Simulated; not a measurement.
# Be₂C: the dielectric function

Be₂C in the cubic space group Fm3̄m; a = 4.330 Å. The program computed the response with PBE and spin–orbit coupling, for independent particles, on a mesh of 12 × 12 × 12 k-points, with Gaussian lines of 0.17 eV full width.

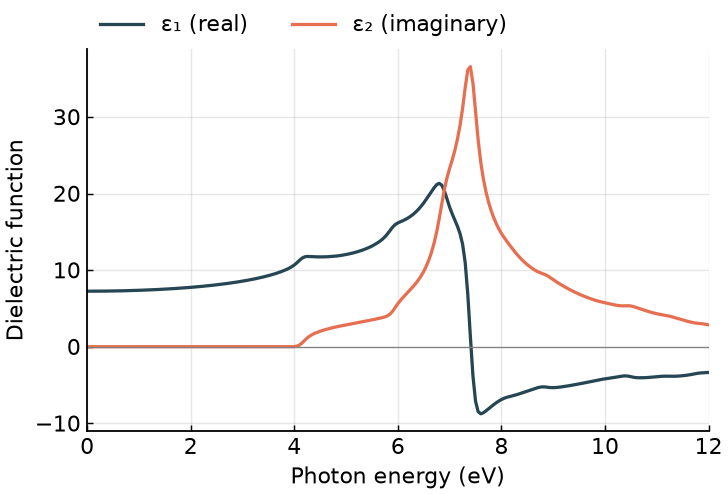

**What refractive index does the plot give for light well below the gap?** √7.25 = 2.69.

**At which photon energy is ε₂ largest?** At 7.4 eV.

Weak waves in the curves can still stem from the k-mesh. Excitons are missing, so measured absorption is stronger near its onset. Local fields are left out too. The smallest gap of all, 1.31 eV on the mesh, is indirect; the weak absorption that sets in there needs phonons and is missing here. PBE as a rule gives too small gaps, so direct absorption probably starts at a higher energy in the real crystal.

Measured cost: 26 s on 2 threads of Arm Neoverse V1, shared host (SCF and optical response, PBE, spin-orbit, Be2C, 3 atoms, k-mesh 9×9×9, cutoff 420 eV, dense mesh 12×12×12).
